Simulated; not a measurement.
## Run report: NbRu, geometry relaxation (part 1 of 2)

- system: NbRu (P4/mmm, 2 atoms in the cell)
- method: DFT PBEsol, scalar-relativistic, plane waves, PAW, no spin polarisation

The structure derives from an entry of the Crystallography Open Database. It belongs to a series of runs on one base structure; here: biaxial strain in the a-b plane, c and atoms relaxed: +6.0 %. Figures and captions count atoms from 1; the log counts them from 0 in places.

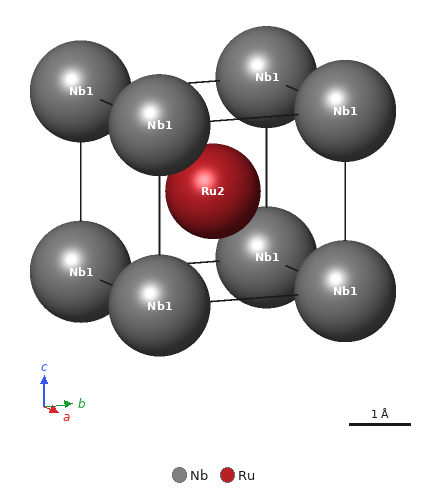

**Figure 1.** The structure as given in the input (spheres-only view of the cell of the calculation, seen slightly off an axis; atoms are numbered from 1 in the order of the input). An atom can appear more than once, as a periodic image.

### Summary

| quantity | value |
| --- | --- |
| outcome | converged |
| space group (tolerance 0.01 Å) | P4/mmm (123) |
| electrons treated | 29 |
| free energy | −10312.1829 eV |
| Fermi energy | 20.177 eV |
| gap on the k-point mesh | none (metallic) |
| pressure | −8.12 GPa |
| final volume | 32.11 Å³ |
| largest force (length of the vector) at the end | under 0.001 eV/Å |
| final cell | a = 3.328 Å, b = 3.328 Å, c = 2.900 Å, α = 90.00°, β = 90.00°, γ = 90.00° |
| hardware | 1 thread of Intel Xeon @ 2.50GHz (Skylake/Cascade Lake), 16 GiB of memory available, shared host |
| wall time | 71 s |
| peak memory | 0.58 GiB |

### Input file
```yaml
crystal:
  lattice:
    - [3.3275375858, 0.0, 0.0]
    - [0.0, 3.3275375858, 0.0]
    - [0.0, 0.0, 3.0261756912]
  atoms:
    - { symbol: Nb, position: [0.0, 0.0, 0.0] }
    - { symbol: Ru, position: [0.5, 0.5, 0.5] }
basis:
  ecutwfc: 420
kpoints:
  mp_grid: { grid: [16, 16, 16] }
hamiltonian:
  xc: pbesol
scf:
  occupations: { method: gaussian, width: 0.1 }
output:
  forces: true
  stress: true
  eigenvalues: true
  write_density: true
  write_potential: true
  elf: true
  volumetric_format: npy
relax:
  adjacent_minimum: "off"
  f_tol: 0.008
  max_steps: 40
  cell: { stress_tol: 0.015, fix: [a, b, gamma] }
```

Run as:
```bash
dft run input.yaml --threads 1 --pin off --max-ram 2560MiB --backend cpu --events-out ev --progress --plain --runs-dir out
```

### Output
```
Engine: dft, x86_64-unknown-linux-gnu
Pseudopotentials: kind: paw
Pseudopotential: Nb, paw, valence charge 13, recommended cutoff 420 eV (normal), Nb.paw
Pseudopotential: Ru, paw, valence charge 16, recommended cutoff 420 eV (normal), Ru.paw
Functional definition: PBEsol
  exchange = pbesol_x
  correlation = pbesol_c
Crystal: 2 atoms, lattice volume = 33.507 Å³
Basis set: ecut = 420 eV, 683 PW (Γ), exchange–correlation on 48×48×48 points (8 copies of the dense FFT grid, shifted against one another)
Bands: 19, of which v1, the nominal top of the filled ones, is band 15 counted from 1 (14 counted from 0)
Symmetry: 16 space group operations
Space group: P4/mmm (ITA 123), of the structure as read, at distance tolerance 3.2e-5 Å
k-points: 405 of 4096
Non-local potential: Nb, projectors of the file, l = 0: 3, l = 1: 2, l = 2: 2, l = 3: 1
Non-local potential: Ru, projectors of the file, l = 0: 3, l = 1: 2, l = 2: 2, l = 3: 1
PAW form: soft (Blöchl's): semilocal exchange-correlation on the pseudo side does not see the compensation charge
PAW frozen core: Nb, regenerated for the run's functional, and the local potential with it (the file was generated under x = pbe(κ = 0.804, μ = 0.2195149727645171), c = pbe(β = 0.06672455060314922))
PAW frozen core: Ru, regenerated for the run's functional, and the local potential with it (the file was generated under x = pbe(κ = 0.804, μ = 0.2195149727645171), c = pbe(β = 0.06672455060314922))
PAW one-centre angular grid: Nb, 590 points (default); XC on 64 Gauss nodes
PAW one-centre angular grid: Ru, 590 points (default); XC on 64 Gauss nodes
Initial density: superposition of atomic densities (neutral atoms: chi_scale 0, normalization atom), corrected by the library's trained network
Initial wavefunctions: pseudopotential atomic-orbital guess
Functional: x = pbesol(κ = 0.804, μ = 0.12345679012345678), c = pbesol(β = 0.046)
SCF iter   1: F=—  HF=-10312.118627 eV  |F-HF|=—  |Δ(HF+E_count)|=         —  Δρ=7.41e-3  dr2=1.23e-2  ethr=1.77e-3  ⟨swp⟩=4.9  Hψ=31231  notcnv=0
preconditioner: auto → none  [metal: Δε(μ)=0.004 eV  Ē_g=4.725 eV  σ=0.100 eV  W_gap=0.02  n_scr=6 (ndim 8)  ℏωp=23.1 eV  f_vac=0.000  D(μ)=2.97/eV (n_scr^D=30)  sad-step TF]
SCF iter   2: F=—  HF=-10312.118070 eV  |F-HF|=—  |Δ(HF+E_count)|=   5.57e-4  Δρ=3.72e-3  dr2=2.83e-3  ethr=4.23e-5  ⟨swp⟩=2.2  Hψ=15353  notcnv=0
SCF iter   3: F=—  HF=-10312.117557 eV  |F-HF|=—  |Δ(HF+E_count)|=   5.13e-4  Δρ=4.54e-4  dr2=3.71e-5  ethr=9.77e-6  ⟨swp⟩=2.0  Hψ=10109  notcnv=0
SCF iter   4: F=—  HF=-10312.117554 eV  |F-HF|=—  |Δ(HF+E_count)|=   3.42e-6  Δρ=1.55e-4  dr2=4.82e-6  ethr=1.28e-7  ⟨swp⟩=2.0  Hψ=13432  notcnv=0
SCF iter   5: F=—  HF=-10312.117553 eV  |F-HF|=—  |Δ(HF+E_count)|=   4.86e-7  Δρ=4.55e-5  dr2=6.08e-7  ethr=1.66e-8  ⟨swp⟩=2.5  Hψ=13027  notcnv=0
SCF iter   6: F=-10312.117553 eV  HF=-10312.117553 eV  |F-HF|=1.05e-8  |Δ(HF+E_count)|=   2.56e-8  Δρ=5.76e-6  dr2=1.28e-8  ethr=3.45e-10  ⟨swp⟩=7.3  Hψ=42363  notcnv=0
SCF 1 converged in 6 iterations: F = -10312.117553 eV  dr2 = 1.28e-8
  greatest PAW one-centre occupation: 0.999 electrons in one spin orbital (limit 2), on the Ru atom at site 1 (counted from 0), in its partial waves of l = 0
relax step   1: F+E_penalty+E_count = -10312.11755316 eV  Δ(F+E_penalty+E_count) = +0.000e0 eV  max|allowed force component| = 1.775e-30 eV/Å  Δτ_max = 0.0000 Å  P = -16.866 GPa  Ω = 33.507 Å³  fix = [a, b, gamma]  reactions: a -18.240, b -18.240 GPa  (6 SCF iters, dr2 threshold 1.00e-7 eV, accepted)
Crystal: 2 atoms, lattice volume = 31.874 Å³
Basis set: ecut = 420 eV, 633 PW (Γ), exchange–correlation on 48×48×48 points (8 copies of the dense FFT grid, shifted against one another)
Initial density: handed on by an earlier stage of this run
Initial wavefunctions: those handed on with the density
iter 1 solved again at ethr=3.65e-4 eV; its pass at ethr=3.10e-3 eV (dr2=1.06e-1 eV) is discarded
SCF iter   1: F=—  HF=-10312.191919 eV  |F-HF|=—  |Δ(HF+E_count)|=         —  Δρ=1.54e-2  dr2=1.06e-1  ethr=3.65e-4  ⟨swp⟩=1.0  Hψ=41952  notcnv=0
preconditioner: auto → Kerker (q_TF=auto, 2.686 Å⁻¹)  [metal: Δε(μ)=0.003 eV  Ē_g=4.978 eV  σ=0.100 eV  W_gap=0.02  n_scr=10 (ndim 8)  ℏωp=23.7 eV  f_vac=0.000  D(μ)=2.46/eV (n_scr^D=26)]
SCF iter   2: F=—  HF=-10312.183664 eV  |F-HF|=—  |Δ(HF+E_count)|=   8.25e-3  Δρ=6.78e-3  dr2=2.38e-2  ethr=3.64e-4  ⟨swp⟩=1.0  Hψ=7695  notcnv=0
SCF iter   3: F=—  HF=-10312.181250 eV  |F-HF|=—  |Δ(HF+E_count)|=   2.41e-3  Δρ=1.23e-3  dr2=5.40e-4  ethr=8.21e-5  ⟨swp⟩=1.0  Hψ=7708  notcnv=0
SCF iter   4: F=—  HF=-10312.181181 eV  |F-HF|=—  |Δ(HF+E_count)|=   6.97e-5  Δρ=1.78e-4  dr2=4.04e-6  ethr=1.86e-6  ⟨swp⟩=2.0  Hψ=10682  notcnv=0
SCF iter   5: F=—  HF=-10312.181188 eV  |F-HF|=—  |Δ(HF+E_count)|=   7.47e-6  Δρ=5.96e-5  dr2=1.61e-6  ethr=1.39e-8  ⟨swp⟩=2.3  Hψ=11973  notcnv=0
SCF iter   6: F=-10312.181188 eV  HF=-10312.181188 eV  |F-HF|=1.82e-11  |Δ(HF+E_count)|=   1.41e-7  Δρ=7.54e-6  dr2=1.02e-8  ethr=6.90e-10  ⟨swp⟩=6.3  Hψ=45952  notcnv=0
the search or the solves at the SCF's close seem to have found levels that the self-consistency loop had missed (the run counts 1). By its estimate they hold under 1e-12 electrons; where the run keeps them, the occupations were computed again with them
SCF 2 converged in 6 iterations: F = -10312.181188 eV  dr2 = 1.02e-8
relax step   2: F+E_penalty+E_count = -10312.18118797 eV  Δ(F+E_penalty+E_count) = -6.363e-2 eV  max|allowed force component| = 5.680e-29 eV/Å  Δτ_max = 0.0000 Å  P = -6.432 GPa  Ω = 31.874 Å³  energy of the carried Pulay correction = +2.869e-4 eV  fix = [a, b, gamma]  reactions: a -11.078, b -11.078 GPa  (6 SCF iters, dr2 threshold 2.00e-7 eV, accepted)
Crystal: 2 atoms, lattice volume = 32.149 Å³
iter 1 solved again at ethr=1.08e-5 eV; its pass at ethr=3.10e-3 eV (dr2=3.14e-3 eV) is discarded
SCF iter   1: F=—  HF=-10312.183455 eV  |F-HF|=—  |Δ(HF+E_count)|=         —  Δρ=2.70e-3  dr2=3.37e-3  ethr=1.08e-5  ⟨swp⟩=2.0  Hψ=41174  notcnv=0
preconditioner: auto → Kerker (q_TF=auto, 2.682 Å⁻¹)  [metal: Δε(μ)=0.004 eV  Ē_g=4.964 eV  σ=0.100 eV  W_gap=0.02  n_scr=10 (ndim 8)  ℏωp=23.6 eV  f_vac=0.000  D(μ)=2.51/eV (n_scr^D=26)]
SCF iter   2: F=—  HF=-10312.183188 eV  |F-HF|=—  |Δ(HF+E_count)|=   2.67e-4  Δρ=1.17e-3  dr2=7.39e-4  ethr=1.08e-5  ⟨swp⟩=1.0  Hψ=7695  notcnv=0
SCF iter   3: F=—  HF=-10312.183111 eV  |F-HF|=—  |Δ(HF+E_count)|=   7.73e-5  Δρ=2.18e-4  dr2=1.70e-5  ethr=2.55e-6  ⟨swp⟩=1.0  Hψ=7704  notcnv=0
SCF iter   4: F=—  HF=-10312.183114 eV  |F-HF|=—  |Δ(HF+E_count)|=   3.95e-6  Δρ=3.01e-5  dr2=1.75e-7  ethr=5.87e-8  ⟨swp⟩=1.1  Hψ=7753  notcnv=0
iter 5 did not close the SCF: its close was put off for the readings that it lacked (scf_convergence_deferred on its scf_iter line)
SCF iter   5: F=-10312.183114 eV  HF=-10312.183114 eV  |F-HF|=4.60e-9  |Δ(HF+E_count)|=   5.93e-9  Δρ=5.92e-6  dr2=9.13e-9  ethr=6.04e-10  ⟨swp⟩=2.2  Hψ=12260  notcnv=0
SCF iter   6: F=-10312.183114 eV  HF=-10312.183114 eV  |F-HF|=1.16e-10  |Δ(HF+E_count)|=  6.15e-10  Δρ=1.01e-6  dr2=2.84e-10  ethr=3.15e-11  ⟨swp⟩=5.1  Hψ=40560  notcnv=0
SCF 3 converged in 6 iterations: F = -10312.183114 eV  dr2 = 2.84e-10
relax step   3: F+E_penalty+E_count = -10312.18311448 eV  Δ(F+E_penalty+E_count) = -1.927e-3 eV  max|allowed force component| = 1.333e-28 eV/Å  Δτ_max = 0.0000 Å  P = -8.436 GPa  Ω = 32.149 Å³  energy of the carried Pulay correction = +2.375e-4 eV  fix = [a, b, gamma]  reactions: a -12.390, b -12.390 GPa  (6 SCF iters, dr2 threshold 2.00e-7 eV, accepted)
Crystal: 2 atoms, lattice volume = 32.106 Å³
iter 1 solved again at ethr=2.60e-7 eV; its pass at ethr=3.10e-3 eV (dr2=7.54e-5 eV) is discarded
SCF iter   1: F=—  HF=-10312.183196 eV  |F-HF|=—  |Δ(HF+E_count)|=         —  Δρ=4.18e-4  dr2=7.92e-5  ethr=2.60e-7  ⟨swp⟩=2.0  Hψ=39290  notcnv=0
preconditioner: auto → Kerker (q_TF=auto, 2.682 Å⁻¹)  [metal: Δε(μ)=0.002 eV  Ē_g=4.965 eV  σ=0.100 eV  W_gap=0.01  n_scr=10 (ndim 8)  ℏωp=23.6 eV  f_vac=0.000  D(μ)=2.50/eV (n_scr^D=26)]
SCF iter   2: F=—  HF=-10312.183196 eV  |F-HF|=—  |Δ(HF+E_count)|=   1.77e-7  Δρ=1.78e-4  dr2=1.68e-5  ethr=2.60e-7  ⟨swp⟩=1.0  Hψ=7695  notcnv=0
SCF iter   3: F=—  HF=-10312.183195 eV  |F-HF|=—  |Δ(HF+E_count)|=   1.81e-6  Δρ=3.56e-5  dr2=5.31e-7  ethr=5.79e-8  ⟨swp⟩=1.0  Hψ=7700  notcnv=0
iter 4 did not close the SCF: its close was put off for the readings that it lacked (scf_convergence_deferred on its scf_iter line)
SCF iter   4: F=-10312.183194 eV  HF=-10312.183194 eV  |F-HF|=2.48e-9  |Δ(HF+E_count)|=   8.39e-8  Δρ=6.19e-6  dr2=7.05e-9  ethr=1.83e-9  ⟨swp⟩=1.0  Hψ=7700  notcnv=0
iter 5 did not close the SCF: its close was put off for the readings that it lacked (scf_convergence_deferred on its scf_iter line)
SCF iter   5: F=-10312.183194 eV  HF=-10312.183194 eV  |F-HF|=3.55e-10  |Δ(HF+E_count)|=   1.68e-9  Δρ=1.57e-6  dr2=6.87e-10  ethr=2.43e-11  ⟨swp⟩=2.0  Hψ=13618  notcnv=0
SCF iter   6: F=-10312.183194 eV  HF=-10312.183194 eV  |F-HF|=1.46e-11  |Δ(HF+E_count)|=  2.36e-11  Δρ=3.51e-7  dr2=2.43e-11  ethr=2.37e-12  ⟨swp⟩=4.5  Hψ=35473  notcnv=0
SCF 4 converged in 6 iterations: F = -10312.183194 eV  dr2 = 2.43e-11
relax step   4: F+E_penalty+E_count = -10312.18319442 eV  Δ(F+E_penalty+E_count) = -7.994e-5 eV  max|allowed force component| = 2.035e-28 eV/Å  Δτ_max = 0.0000 Å  P = -8.131 GPa  Ω = 32.106 Å³  energy of the carried Pulay correction = +2.452e-4 eV  fix = [a, b, gamma]  reactions: a -12.190, b -12.190 GPa  (6 SCF iters, dr2 threshold 2.00e-7 eV, accepted)
Basis set: ecut = 420 eV, 633 PW (Γ), exchange–correlation on 48×48×40 points (8 copies of the dense FFT grid, shifted against one another)
Initial wavefunctions: pseudopotential atomic-orbital guess (no wavefunctions were taken with the density)
iter 1 solved again at ethr=3.38e-8 eV; its pass at ethr=3.10e-3 eV (dr2=9.81e-6 eV) is discarded
SCF iter   1: F=—  HF=-10312.182895 eV  |F-HF|=—  |Δ(HF+E_count)|=         —  Δρ=9.14e-5  dr2=3.63e-7  ethr=3.38e-8  ⟨swp⟩=3.0  Hψ=55240  notcnv=0
preconditioner: auto → Kerker (q_TF=auto, 2.682 Å⁻¹)  [metal: Δε(μ)=0.001 eV  Ē_g=4.966 eV  σ=0.100 eV  W_gap=0.00  n_scr=10 (ndim 8)  ℏωp=23.6 eV  f_vac=0.000  D(μ)=2.50/eV (n_scr^D=26)]
SCF iter   2: F=—  HF=-10312.182921 eV  |F-HF|=—  |Δ(HF+E_count)|=   2.53e-5  Δρ=4.66e-5  dr2=8.59e-8  ethr=1.25e-9  ⟨swp⟩=1.0  Hψ=7754  notcnv=0
SCF iter   3: F=—  HF=-10312.182921 eV  |F-HF|=—  |Δ(HF+E_count)|=   6.31e-8  Δρ=5.16e-6  dr2=1.73e-9  ethr=2.96e-10  ⟨swp⟩=2.5  Hψ=12941  notcnv=0
SCF iter   4: F=—  HF=-10312.182921 eV  |F-HF|=—  |Δ(HF+E_count)|=   1.20e-9  Δρ=5.24e-7  dr2=2.97e-11  ethr=5.95e-12  ⟨swp⟩=2.0  Hψ=10318  notcnv=0
iter 5 did not close the SCF: its close was put off for the readings that it lacked (scf_convergence_deferred on its scf_iter line)
SCF iter   5: F=-10312.182921 eV  HF=-10312.182921 eV  |F-HF|=0.00e0  |Δ(HF+E_count)|=  5.46e-12  Δρ=9.42e-8  dr2=1.69e-12  ethr=1.00e-12  ⟨swp⟩=1.0  Hψ=7695  notcnv=0
iter 6 did not close the SCF: its close was put off for the readings that it lacked (scf_convergence_deferred on its scf_iter line)
SCF iter   6: F=-10312.182921 eV  HF=-10312.182921 eV  |F-HF|=1.82e-12  |Δ(HF+E_count)|=  1.82e-12  Δρ=1.61e-8  dr2=8.16e-14  ethr=1.00e-12  ⟨swp⟩=1.0  Hψ=7695  notcnv=0
iter 7 did not close the SCF: its close was put off for the readings that it lacked (scf_convergence_deferred on its scf_iter line)
SCF iter   7: F=-10312.182921 eV  HF=-10312.182921 eV  |F-HF|=1.82e-12  |Δ(HF+E_count)|=  1.82e-12  Δρ=2.44e-9  dr2=9.83e-16  ethr=1.00e-12  ⟨swp⟩=1.0  Hψ=7695  notcnv=0
iter 8 did not close the SCF: its close was put off for the readings that it lacked (scf_convergence_deferred on its scf_iter line)
SCF iter   8: F=-10312.182921 eV  HF=-10312.182921 eV  |F-HF|=0.00e0  |Δ(HF+E_count)|=  3.64e-12  Δρ=4.28e-10  dr2=6.74e-17  ethr=1.00e-12  ⟨swp⟩=1.0  Hψ=7695  notcnv=0
SCF iter   9: F=-10312.182921 eV  HF=-10312.182921 eV  |F-HF|=1.82e-12  |Δ(HF+E_count)|=    0.00e0  Δρ=7.30e-11  dr2=1.39e-18  ethr=1.00e-12  ⟨swp⟩=2.0  Hψ=20971  notcnv=0
SCF 5 converged in 9 iterations: F = -10312.182921 eV  dr2 = 1.39e-18
relax step   5: F+E_penalty+E_count = -10312.18292070 eV  Δ(F+E_penalty+E_count) = +2.737e-4 eV  max|allowed force component| = 0.000e0 eV/Å  Δτ_max = 0.0000 Å  P = -8.125 GPa  Ω = 32.106 Å³  fix = [a, b, gamma]  reactions: a -12.183, b -12.183 GPa  stress off target by 8.03e-3 GPa on what of the cell is left free  SCF on the basis re-selected at this cell (its energy is not comparable with the rows above)  (9 SCF iters)
```
